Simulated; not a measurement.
Input of the run:

```
crystal:
  lattice:
    - [1.4310377022, 0.8262100026, 5.8890959949]
    - [-1.4310377022, 0.8262100026, 5.8890959949]
    - [0.0, -1.6524200052, 5.8890959949]
  atoms:
    - { symbol: Co, position: [0.5, 0.5, 0.5] }
    - { symbol: Pd, position: [0.0, 0.0, 0.0] }
    - { symbol: O, position: [0.1134107579, 0.1134107579, 0.1134107579] }
    - { symbol: O, position: [0.8865892421, 0.8865892421, 0.8865892421] }
basis:
  ecutwfc: 420
  ecutrho_ratio: 4
kpoints:
  mp_grid: { grid: [10, 10, 10] }
  band_path:
    path:
      - [[0.0, 0.0, 0.0], [0.5, 0.5, 0.5], [0.82021156, 0.17978844, 0.5]]
      - [[0.5, -0.17978844, 0.17978844], [0.5, 0.0, 0.0], [0.0, 0.0, 0.0], [0.33989422, -0.33989422, 0.0]]
      - [[0.66010578, 0.0, 0.33989422], [0.5, 0.0, 0.5], [0.0, 0.0, 0.0]]
    npoints: 10
hamiltonian:
  xc: lda
scf:
  occupations: { method: gaussian, width: 0.05 }
output:
  forces: true
  stress: true
  eigenvalues: true
  populations: true
  eigenstates:
    nscf_kmesh: { grid: [16, 16, 16] }
    de_dk: true
    e_range: [-2.5, 2.5]
  write_density: true
  write_potential: true
  elf: true
  volumetric_format: npy
magnetization:
  noncollinear: true
  spin_orbit: true
```

Run as:
```bash
dft run input.yaml --threads 4 --pin off --max-ram 9216MiB --backend cpu --events-out ev --progress --plain --runs-dir out
```

What will the band structure look like? The path is Γ–T–H2|H0–L–Γ–S0|S2–F–Γ.

A metal: 2 spinor bands cross the Fermi level along this path (the two partners of a degenerate pair count as two). Bands cross the Fermi level on T–H2, L–Γ, Γ–S0 and F–Γ, and not on Γ–T, H0–L and S2–F. At Γ the nearest levels lie 0.81 eV below and 2.07 eV above the Fermi level.

The cell is at −14 GPa in this functional.

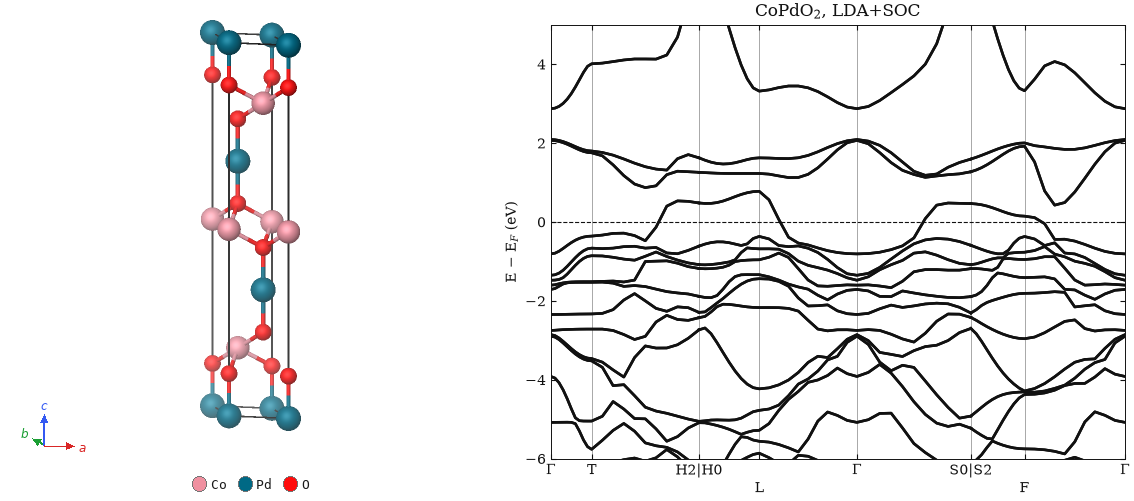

Band structure, beside the structure. Energies are counted from the Fermi level.

Timing: the LDA single point with spin-orbit coupling behind this (4 atoms in its input) needed 96 s on 4 threads of Intel Xeon Platinum 8259CL (Skylake/Cascade Lake), with a peak memory of 1.4 GiB. The host was shared, so the time is rough. The program was a development build.
